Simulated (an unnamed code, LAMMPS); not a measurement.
**What do other settings change for liquid calcium in ammonia at 230 K (111 atoms)?**

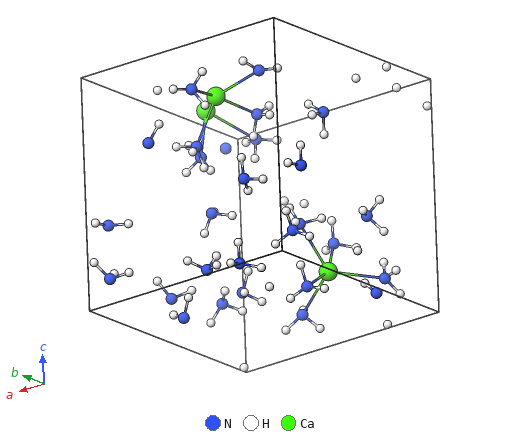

The cell (nitrogen blue, hydrogen white, calcium green). Bonds to atoms that aren't drawn are left out. Some periodic images of atoms are drawn too.

Density of this cell: 0.660 g/cm³. The cell holds 111 atoms: 27 N, 81 H and 3 Ca. Its edges and angles: a = 11.343 Å, b = 11.343 Å, c = 11.343 Å, α = 90.0°, β = 90.0°, γ = 90.0°. 27 NH3, 3 Ca placed at random, at 0.66 g/cm³; overlaps pushed apart, then 10 ps at 330 K with divalent ions of Li, Roberts, Chakravorty and Merz (J. Chem. Theory Comput. 9, 2733 (2013)); MMFF94 bonds, angles, torsions, charges and radii (Halgren, J. Comput. Chem. 17, 490 (1996)) in harmonic and 12-6 forms; charges of ions scaled by 0.5. Snapshot after 20 ps at 230 K and fixed volume.

Geometry: as built.

Reference run: Kohn-Sham DFT, PBE, PAW (set soft_2), plane waves (unnamed code), cutoff 420 eV, Γ point, fermi-dirac smearing of 0.025 eV.

```
r.m.s. force component                           : 0.8596 eV/Å
pressure                                         : 1.955 GPa
spacing of highest filled and lowest empty level : 0.0369 eV
SCF cycles                                       : 17
time                                             : 30 s on 4 threads of Arm Neoverse N1, shared host
```

In doubt: the hybrid run may have settled on a false gap or state (in some of the runs), so the values of those runs are not to be relied on.

**Question.** The same geometry is run again with each of these changes. How far do the results move, and how long does each run take?
- support functions high
- k-mesh 2×2×2
- JTH PAW set (1320 eV)
- functional HSE06
- r2SCAN+rVV10 (500 eV)
- cutoff 250 eV

Differences are against the plane-wave reference (Kohn-Sham DFT, PBE, PAW (set soft_2), plane waves), whose r.m.s. force component is 0.860 eV/Å. Energies are set beside the reference only for runs with its functional, potentials and electron count. The program adds a Pulay correction for the finite basis to its stress, so pressure follows the cutoff otherwise than in a code without one. Times are for 4 threads of Arm Neoverse N1, shared host. The reference's time includes ELF and grids, which some other runs skip.

| run | Δ force, r.m.s. (meV/Å) | share of r.m.s. force (%) | Δ energy (meV/atom) | Δ pressure (GPa) | cycles | time | host memory (GiB) |
| --- | --- | --- | --- | --- | --- | --- | --- |
| reference | - | - | - | - | 17 | 30 s | 1.4 |
| support functions high | 8.93 | 1.04 | -4.59 | -0.0475 | 20 | 6.9 min | 4.4 |
| k-mesh 2×2×2 | 51.1 | 5.95 | -7.02 | 0.0577 | 11 | 3.1 min | 6.6 |
| JTH PAW set (1320 eV) | 8.73 | 1.02 | - | 0.0178 | 23 | 4.4 min | 7.3 |
| functional HSE06 | 249 | 29.0 | - | -1.37 | 57 | 23 min | 3.1 |
| r2SCAN+rVV10 (500 eV) | 181 | 21.1 | - | -1.62 | 19 | 6.1 min | 4.8 |
| cutoff 250 eV | 64.2 | 7.47 | 317 | -0.180 | 18 | 15 s | 0.79 |

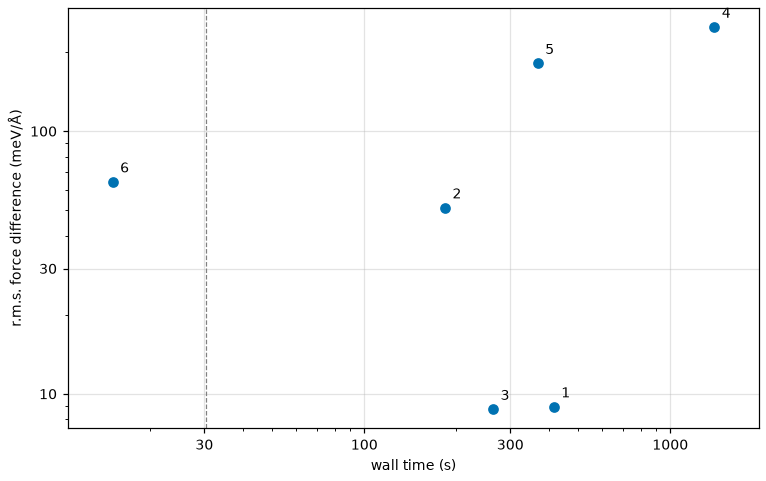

Force difference from the reference against wall time; the dashed line marks the reference's time. Points: 1 support functions high; 2 k-mesh 2×2×2; 3 JTH PAW set (1320 eV); 4 functional HSE06; 5 r2SCAN+rVV10 (500 eV); 6 cutoff 250 eV.

Among the changes of functional, dispersion, potentials or spin set against this reference that can be judged, r2SCAN+rVV10 (500 eV) moves the forces most, by 181 meV/Å r.m.s. (21 %). Left aside, for changing more than the model or being in doubt: functional HSE06 (249 meV/Å). Among numerical settings the force difference runs from 8.9 meV/Å (support functions high) to 64 meV/Å (cutoff 250 eV). The tighter setting k-mesh 2×2×2 moves forces by 5.9 %, so the reference isn't converged in that respect. At 111 atoms the run with support functions high takes roughly 14 times the time of plane waves (whose run also made extra analyses, so the like-for-like ratio is larger), in 20 SCF cycles against 17. Differences between support functions and plane waves include what basis error the plane-wave run still has. 

[Logs are printed without paths, hosts, clocks, repeated set-up lines and the standing remarks that a program may print on its own settings, such as how far it seeks lower states.]

[Hosts, paths, dates, database ids (printed as entryN), source tags and the programs' standing remarks are cut or masked in the printed files.]

[The MMFF94 radii named for the starting cell were scaled by 0.96; in molecules described by MMFF94, hydrogen bound to N, O or S took a small fixed 12-6 site in their place.]
